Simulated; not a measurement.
# Mn3Sb4: one candidate of a structure search, part 2 of 4

Where does this trial cell of Mn3Sb4 go when cell and atoms are let free?

DFT PBE, scalar-relativistic, plane waves, PAW.

## (3) Coarse relaxation

input.yaml reads:

```yaml
crystal:
  lattice:
    - [5.53201397, 0.0, 0.0]
    - [0.0, 5.53201397, 0.0]
    - [0.0, 0.0, 5.53201397]
  atoms:
    - { symbol: Mn, position: [0.0, 0.0, 0.5], spin: 4.0 }
    - { symbol: Mn, position: [0.5, 0.0, 0.0], spin: 4.0 }
    - { symbol: Mn, position: [0.0, 0.5, 0.0], spin: 4.0 }
    - { symbol: Sb, position: [0.72068733, 0.72068733, 0.72068733] }
    - { symbol: Sb, position: [0.27931267, 0.27931267, 0.72068733] }
    - { symbol: Sb, position: [0.27931267, 0.72068733, 0.27931267] }
    - { symbol: Sb, position: [0.72068733, 0.27931267, 0.27931267] }
basis:
  ecutwfc: 420
kpoints:
  mp_grid: { grid: [4, 4, 4] }
hamiltonian:
  xc: pbe
scf:
  occupations: { method: gaussian, width: 0.1 }
  lower_state_search: "off"
output:
  forces: true
  stress: true
  eigenvalues: true
  populations: true
magnetization:
  spin_polarized: true
relax:
  adjacent_minimum: "off"
  f_tol: 0.04
  max_steps: 70
  cell: { stress_tol: 0.4 }
```

On the command line:

```bash
$ dft run input.yaml --threads 1 --pin off --max-ram 2560MiB --backend cpu --events-out ev --progress --plain --runs-dir out
```

Log:

```text
Warning: RAYON_NUM_THREADS=1 ignored (pool sized by the plan → 1); use --threads N
Engine: dft, x86_64-unknown-linux-gnu
Pseudopotentials: kind: paw
Pseudopotential: Mn, paw, valence charge 15, recommended cutoff 420 eV (normal), Mn.paw
Pseudopotential: Sb, paw, valence charge 15, recommended cutoff 420 eV (normal), Sb.paw
Functional definition: PBE
  parameter kappa = 0.804
  parameter beta = 0.06672455060314922
  exchange = pbe_x(kappa = kappa, mu = beta*pi^2/3)
  correlation = pbe_c(beta = beta)
Crystal: 7 atoms, lattice volume = 169.297 Å³
Basis set: ecut = 420 eV, 3287 PW (Γ), exchange–correlation on 80×80×80 points (8 copies of the dense FFT grid, shifted against one another)
Bands: 71, of which v1, the nominal top of the filled ones, is band 53 counted from 1 (52 counted from 0)
Symmetry: 24 space group operations
Space group: P-43m (ITA 215), of the structure as read, at distance tolerance 5.5e-5 Å
Magnetic group: BNS 215.70 (UNI 1572), of the structure as read, at distance tolerance 5.5e-5 Å
k-points: 10 of 64 (time reversal used)
Non-local potential: Mn, projectors of the file, l = 0: 3, l = 1: 2, l = 2: 3, l = 3: 1
Non-local potential: Sb, projectors of the file, l = 0: 2, l = 1: 2, l = 2: 2, l = 3: 2
PAW form: soft (Blöchl's): semilocal exchange-correlation on the pseudo side does not see the compensation charge
PAW one-centre angular grid: Mn, 590 points (default); XC on 64 Gauss nodes
PAW one-centre angular grid: Sb, 590 points (default); XC on 64 Gauss nodes
Initial density: superposition of atomic densities (chi_scale 0.1, normalization cell)
Starting moments: Σ|m| = 12 μB on 3 of 7 sites
Initial wavefunctions: pseudopotential atomic-orbital guess
Functional: x = pbe(κ = 0.804, μ = 0.2195149727645171), c = pbe(β = 0.06672455060314922)
SCF iter   1: F=—  HF=-37631.910550 eV  |F-HF|=—  |Δ(HF+E_count)|=         —  Δρ=8.04e-2 (↑1.94e-2 ↓8.04e-2)  dr2=2.16e1  dr2_m=1.95e0  M=8.316 μB ∫|m|=9.858 μB  β_m=0.30  ethr=3.10e-3  ⟨swp⟩=6.7  Hψ=5549  notcnv=0  defer=21
preconditioner: auto → Kerker (q_TF=auto, 2.520 Å⁻¹)  [metal: Δε(μ)=0.008 eV  Ē_g=7.623 eV  σ=0.100 eV  W_gap=0.05  n_scr=32 (ndim 8)  ℏωp=18.3 eV  f_vac=0.000  D(μ)=7.78/eV (n_scr^D=80)]
spin=Collinear: Kerker preconditioning applied to the charge; magnetization (m = ρ↑ − ρ↓) channel mixes plain (no charge-response kernel on spin).
SCF iter   2: F=—  HF=-37630.420984 eV  |F-HF|=—  |Δ(HF+E_count)|=    1.49e0  Δρ=4.22e-2 (↑4.22e-2 ↓1.77e-2)  dr2=1.82e0  dr2_m=1.01e0  M=9.122 μB ∫|m|=11.221 μB  β_m=0.30  ethr=3.10e-3  ⟨swp⟩=3.0  Hψ=3005  notcnv=0  defer=167
Mixer restart at iter 2: flushing history
preconditioner: auto → Resta (q_TF=auto, 2.520 Å⁻¹)  ε∞=6.8  [insulator: Δε(μ)=0.148 eV  Ē_g=7.565 eV  σ=0.100 eV  W_gap=0.60  n_scr=32 (ndim 8)  ℏωp=18.3 eV  f_vac=0.000  D(μ)=4.88/eV (n_scr^D=32)  ε∞_Penn≈6.8]
spin=Collinear: Resta preconditioning applied to the charge; magnetization (m = ρ↑ − ρ↓) channel mixes plain (no charge-response kernel on spin).
spin-set hold released at iteration 2 (the charge has settled, or the pull on large starting moments outlasts its swing): the magnetisation degrees of freedom join the quasi-Newton model from the next iteration; the mixer history was flushed
SCF iter   3: F=—  HF=-37630.290238 eV  |F-HF|=—  |Δ(HF+E_count)|=   1.31e-1  Δρ=2.38e-2 (↑1.53e-2 ↓2.38e-2)  dr2=1.19e0  dr2_m=4.86e-1  M=9.005 μB ∫|m|=11.023 μB  β_m=0.39  ethr=1.74e-3  ⟨swp⟩=2.4  Hψ=1964  notcnv=0  defer=164
SCF iter   4: F=—  HF=-37630.265044 eV  |F-HF|=—  |Δ(HF+E_count)|=   2.52e-2  Δρ=1.82e-2 (↑1.82e-2 ↓9.77e-3)  dr2=3.57e-1  dr2_m=2.20e-1  M=9.001 μB ∫|m|=11.125 μB  β_m=0.58  ethr=1.13e-3  ⟨swp⟩=2.1  Hψ=1635  notcnv=0  defer=164
SCF iter   5: F=—  HF=-37630.271240 eV  |F-HF|=—  |Δ(HF+E_count)|=   6.20e-3  Δρ=2.72e-3 (↑2.72e-3 ↓1.90e-3)  dr2=4.08e-2  dr2_m=1.16e-3  M=8.971 μB ∫|m|=11.059 μB  β_m=0.76  ethr=3.40e-4  ⟨swp⟩=2.0  Hψ=2373  notcnv=0  defer=161
SCF iter   6: F=—  HF=-37630.270351 eV  |F-HF|=—  |Δ(HF+E_count)|=   8.89e-4  Δρ=6.33e-4 (↑3.25e-4 ↓6.33e-4)  dr2=2.16e-3  dr2_m=8.18e-5  M=8.964 μB ∫|m|=11.011 μB  β_m=0.85  ethr=3.88e-5  ⟨swp⟩=2.0  Hψ=1551  notcnv=0  defer=161
SCF iter   7: F=—  HF=-37630.270672 eV  |F-HF|=—  |Δ(HF+E_count)|=   3.21e-4  Δρ=3.18e-4 (↑3.18e-4 ↓3.17e-4)  dr2=7.89e-4  dr2_m=3.36e-6  M=8.964 μB ∫|m|=11.002 μB  β_m=0.92  ethr=2.06e-6  ⟨swp⟩=2.0  Hψ=1647  notcnv=0  defer=161
SCF iter   8: F=—  HF=-37630.270687 eV  |F-HF|=—  |Δ(HF+E_count)|=   1.46e-5  Δρ=1.30e-4 (↑8.61e-5 ↓1.30e-4)  dr2=8.90e-5  dr2_m=1.08e-6  M=8.966 μB ∫|m|=11.004 μB  β_m=0.96  ethr=7.51e-7  ⟨swp⟩=2.0  Hψ=1528  notcnv=0  defer=161
SCF iter   9: F=—  HF=-37630.270697 eV  |F-HF|=—  |Δ(HF+E_count)|=   1.04e-5  Δρ=1.87e-5 (↑1.33e-5 ↓1.87e-5)  dr2=1.47e-6  dr2_m=3.43e-8  M=8.966 μB ∫|m|=11.003 μB  β_m=0.95  ethr=8.47e-8  ⟨swp⟩=1.4  Hψ=1351  notcnv=0  defer=161
SCF iter  10: F=—  HF=-37630.270698 eV  |F-HF|=—  |Δ(HF+E_count)|=   4.67e-7  Δρ=1.02e-5 (↑1.02e-5 ↓6.94e-6)  dr2=5.43e-7  dr2_m=6.92e-9  M=8.966 μB ∫|m|=11.003 μB  β_m=0.97  ethr=1.40e-9  ⟨swp⟩=2.5  Hψ=2287  notcnv=0  defer=161
SCF iter  11: F=-37630.270698 eV  HF=-37630.270698 eV  |F-HF|=4.76e-8  |Δ(HF+E_count)|=   1.06e-8  Δρ=3.98e-6 (↑3.98e-6 ↓2.00e-6)  dr2=6.10e-8  dr2_m=2.22e-9  M=8.966 μB ∫|m|=11.003 μB  ethr=9.52e-11  ⟨swp⟩=10.8  Hψ=6978  notcnv=0
SCF 1 converged in 11 iterations: F = -37630.270698 eV  dr2 = 6.10e-8
relax step   1: F+E_penalty+E_count = -37630.27069773 eV  Δ(F+E_penalty+E_count) = +0.000e0 eV  max|allowed force component| = 4.335e-1 eV/Å  Δτ_max = 0.0000 Å  P = +8.537 GPa  Ω = 169.297 Å³  (11 SCF iters, dr2 threshold 1.00e-7 eV, accepted)
[... 22 lines left out ...]
relax step   2: F+E_penalty+E_count = -37630.84759093 eV  Δ(F+E_penalty+E_count) = -5.769e-1 eV  max|allowed force component| = 4.326e-2 eV/Å  Δτ_max = 0.0324 Å  P = +0.200 GPa  Ω = 195.573 Å³  energy of the carried Pulay correction = -6.459e-3 eV  (11 SCF iters, dr2 threshold 7.00e-7 eV, accepted)
[... 14 lines left out ...]
relax step   3: F+E_penalty+E_count = -37630.85249440 eV  Δ(F+E_penalty+E_count) = -4.903e-3 eV  max|allowed force component| = 2.320e-2 eV/Å  Δτ_max = 0.0224 Å  P = +0.056 GPa  Ω = 194.811 Å³  energy of the carried Pulay correction = -6.285e-3 eV  (8 SCF iters, dr2 threshold 1.17e-7 eV, accepted)
[... 11 lines left out ...]
relax step   4: F+E_penalty+E_count = -37630.85876635 eV  Δ(F+E_penalty+E_count) = -6.272e-3 eV  max|allowed force component| = 2.296e-2 eV/Å  Δτ_max = 0.0000 Å  P = +0.077 GPa  Ω = 194.811 Å³  stress off target by 7.73e-2 GPa  SCF on the basis re-selected at this cell (its energy is not comparable with the rows above)  (6 SCF iters)
basis re-selected at this cell: Δ(F+E_penalty+E_count) = -6.272e-3 eV, ΔP = +0.022 GPa vs the last step (what re-selecting the basis moved, of the pressure what is left beyond the Pulay correction that the steps carried, after the strain that the cell walked since its last selection, with what the two solves' SCF thresholds leave and, on support functions, any second-order correction that the steps lacked; it is no measure of the basis error at this ecutwfc). This SCF's stress stands 7.73e-2 GPa from its target on what of the cell is left free (relax.cell.stress_tol is 4.00e-1 GPa) and its largest allowed force component is 2.30e-2 eV/Å (relax.f_tol is 4.00e-2 eV/Å): within both
SCF converged after 6 iterations
Magnetization: 9.0076 μB (57.0038 up, 47.9962 down)
Absolute magnetization: 12.4972 μB (∫|ρ↑−ρ↓|, with the PAW one-centre terms)
Spin contamination: 1.3106 ħ² per cell (⟨S²⟩ above its minimum at these occupations)
Per-site moments (μB) at R_I (Å): [(3.3587807527907048, 1.0801359137830213), (3.3587807527907034, 1.0801359137830213), (3.3587807527907065, 1.0801359137830213), (-0.20499558768672752, 1.0801359137830213), (-0.20499558768672718, 1.0801359137830213), (-0.20499558768672715, 1.0801359137830213), (-0.20499558768672693, 1.0801359137830213)]
Free energy (F): -37630.858766 eV
Harris-Foulkes:  -37630.858766 eV  (|F-HF|=6.26e-10)
Internal energy: -37630.836015 eV  (E = F + TS)
E sigma→0 (E₀):  -37630.847391 eV
Entropy (-TS):   -0.022751 eV (-3.250 meV/atom)
Fermi energy:    8.276094 eV
--- Per-component energies (eV) ---
  E_band       = -1731.194054
  E_kinetic    = 1732.630883
  E_local      = -14572.305570  (includes V_loc(G=0)·N_el)
  E_nonlocal   = 2195.380827
  E_hartree    = 6311.083779
  E_xc         = -886.578882
  E_vxc        = -810.391206  (∫ρ·V_xc dr)
  E_paw        = -22216.816012  (= ΣΔE_a)
  E_vpaw       = -2898.678627  (= ΣTr[D̂ρ^β])
  E_aug_tail   = -0.000035  (compensation charges beyond the density's cutoff)
  E_ewald      = -10194.231004
  E_smearing   = -0.022751  (= −TS)
  E_closure    = 0.000000  (closes the sum)
  Σ components = -37630.858766   (vs F -37630.858766, Δ=0.00e0)
--- Forces (eV/Å), atoms counted from 1 ---
  atom   1  Mn     0.00000000     0.00000000     0.00000000
  atom   2  Mn    -0.00000000     0.00000000    -0.00000000
  atom   3  Mn     0.00000000     0.00000000    -0.00000000
  atom   4  Sb    -0.02295880    -0.02295880    -0.02295880
  atom   5  Sb     0.02295880     0.02295880    -0.02295880
  atom   6  Sb     0.02295880    -0.02295880     0.02295880
  atom   7  Sb    -0.02295880     0.02295880     0.02295880
  max |Σ_I F_I| component: 1.39e-17 eV/Å
--- Stress (GPa, compression-positive) ---
        0.077317       0.000000      -0.000000
        0.000000       0.077317      -0.000000
       -0.000000      -0.000000       0.077317
  P = ⅓ Tr σ = 0.0773 GPa (0.773 kbar)
--- Band table (eV; the first three rows and the last of 20) ---
  k-point 0 ↑: bands = ["-72.5384", "-72.5383", "-72.5383", "-41.3160", "-41.3160", "-41.3160", "-41.3158", "-41.3158", "-41.3158", "-41.2556", "-41.2556", "-41.2556", "-19.9613", "-19.9576", "-19.9576", "-19.9546", "-19.9546", "-19.9546", "-19.9408", "-19.9408", "-19.9408", "-19.9372", "-19.9372", "-19.9372", "-19.9095", "-19.9095", "-19.9095", "-19.9086", "-19.9086", "-19.9005", "-19.9005", "-19.9005", "-1.8654", "0.2602", "0.2602", "0.2602", "4.1256", "4.1256", "4.6005", "5.5543", "5.5543", "5.5543", "6.0484", "6.0484", "6.0484", "6.1161", "6.1161", "6.1161", "6.1315", "6.1315", "6.1484", "6.5929", "6.6810", "6.6810", "7.9349", "7.9349", "7.9349", "8.3599", "8.3599", "8.3599", "11.0470", "11.0470", "11.0470", "12.3269", "12.3269", "12.7522", "12.7522", "12.7522", "13.1166", "13.6020", "14.9520"]
[... 3 lines left out ...]
--- Relaxed structure (3 steps of the walk, 3 accepted, 1 SCFs on fresh bases) ---
  F+E_penalty+E_count = -37630.85876635 eV   max|allowed force component| = 2.296e-2 eV/Å   (the final SCF, on the basis selected at the relaxed cell)
  cell:  # Å, volume = 194.8114 Å³
    - [5.797019832658486, 5.007417855406814e-33, 8.907425992790966e-34]
    - [4.8148248609680896e-33, 5.797019832658486, 2.8888949165808534e-33]
    - [8.907425992790966e-34, 1.861732279574328e-33, 5.797019832658486]
  atoms:
    - { symbol: Mn, position: [1.7918800694949004e-19, 1.3439100521211698e-19, 0.5] }
    - { symbol: Mn, position: [0.5, 1.343910052121167e-19, 1.3439100521211678e-19] }
    - { symbol: Mn, position: [1.791880069494897e-19, 0.5, 1.3439100521211736e-19] }
    - { symbol: Sb, position: [0.7217301290918188, 0.7217301290918188, 0.7217301290918188] }
    - { symbol: Sb, position: [0.2782698709081814, 0.2782698709081814, 0.7217301290918188] }
    - { symbol: Sb, position: [0.2782698709081814, 0.7217301290918188, 0.2782698709081814] }
    - { symbol: Sb, position: [0.7217301290918188, 0.2782698709081814, 0.2782698709081814] }
--- Löwdin populations: 7 sites ---
  site symbol       q [e]    m [muB]
     0     Mn     14.3699     3.6669
     1     Mn     14.3699     3.6669
     2     Mn     14.3699     3.6669
     3     Sb     15.3557    -0.5217
     4     Sb     15.3557    -0.5217
     5     Sb     15.3557    -0.5217
     6     Sb     15.3557    -0.5217
  spilling = 0.004453 (of n_electrons = 105.000000)
```

Wall time 54 s (1 thread of AMD EPYC 9R14 (Zen 4), shared host); peak memory 0.62 GiB.

Relaxation path:

```csv
step,energy from step 1 (eV/cell),largest force component (eV/Å),pressure (GPa),volume (Å³)
1,0.0000,0.4335,8.54,169.30
2,-0.5769,0.0433,0.20,195.57
3,-0.5818,0.0232,0.06,194.81
4,-0.5881,0.0230,0.08,194.81
```

Step 1 is the start. Step 4 repeats the geometry before it on a plane-wave basis chosen anew for that cell, so its energy need not be comparable with the rows above.

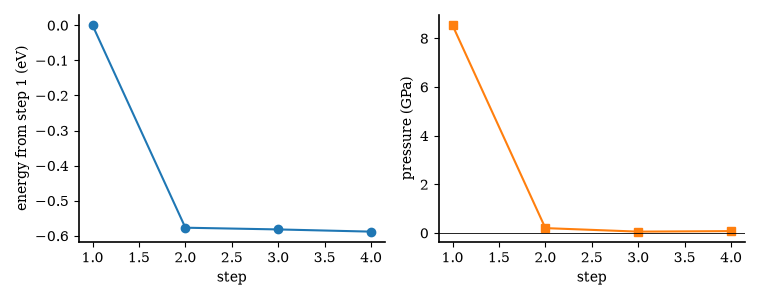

Energy and pressure along the relaxation.

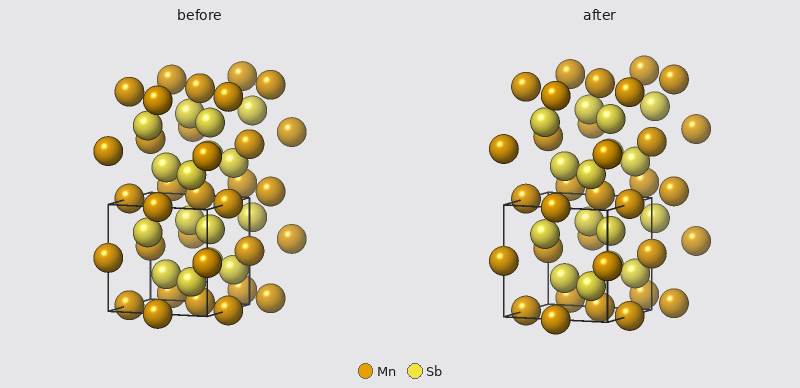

Before and after, at one scale.

|  | before | after | change |
| --- | --- | --- | --- |
| a (Å) | 5.532 | 5.797 | +4.8 % |
| b (Å) | 5.532 | 5.797 | +4.8 % |
| c (Å) | 5.532 | 5.797 | +4.8 % |
| volume (Å³/atom) | 24.19 | 27.83 | +15.1 % |
| shortest distance (Å) | 2.503 | 2.619 | +4.6 % |
| space group (0.01 Å) | P-43m | P-43m | same |

The run keeps the 24 symmetry operations of the start, so it could not have lowered the symmetry.

Site by site:

```csv
atom,moment in the atom's sphere (μB),Löwdin electrons
Mn1,3.36,14.37
Mn2,3.36,14.37
Mn3,3.36,14.37
Sb4,-0.20,15.36
Sb5,-0.20,15.36
Sb6,-0.20,15.36
Sb7,-0.20,15.36
```

The Löwdin counts miss 0.47 of the 105 electrons, which the atomic orbitals do not span, so they are no charges.

(Part 2 of 4 ends here.)
